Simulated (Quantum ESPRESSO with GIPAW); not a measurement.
# Atoms in C₆H₁₂N₃P

C₆H₁₂N₃P in the trigonal space group R3m, with a = 9.529 Å and c = 6.877 Å. Cell and atoms were relaxed with PBE with D3(BJ) dispersion in Quantum ESPRESSO with GIPAW.

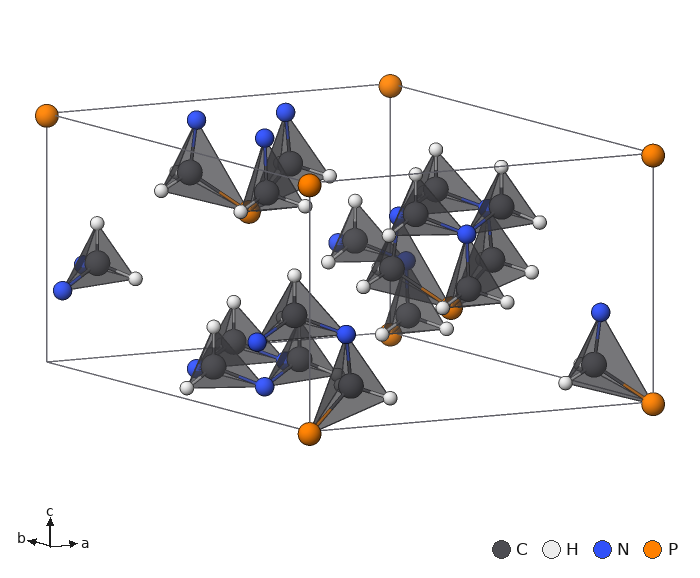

The C atoms sit inside the shaded polyhedra. The frame is the conventional cell. Atoms beyond the cell are drawn where they complete the neighbours of those inside.

Of the 18 C atoms in the cell, 9 have two N and two H neighbours, two at 1.10 Å and two at 1.47 Å, at the corners of a distorted tetrahedron. The other 9 have two H, one N and one P neighbours, three at 1.10–1.47 Å and one at 1.89 Å, at the corners of a distorted tetrahedron. Each H has one C neighbour, 1.10 Å away. Each P has three C neighbours, 1.89 Å away. Each N is bound to three C. The bonds drawn end within small groups of atoms, which aren't bound to one another.

With 3 formula units in a cell of 540.7 Å³ the density is 1.45 g/cm³.

The run (Quantum ESPRESSO's pw.x, cell relaxation, PBE-D3(BJ), PH12C6N3, 22 atoms, k-mesh 3×3×3, cutoff 55 Ry) took 8.5 min on 4 MPI ranks of Arm Neoverse V2, shared host.

[This study's Quantum ESPRESSO runs used a patched development version (8.0dev).]
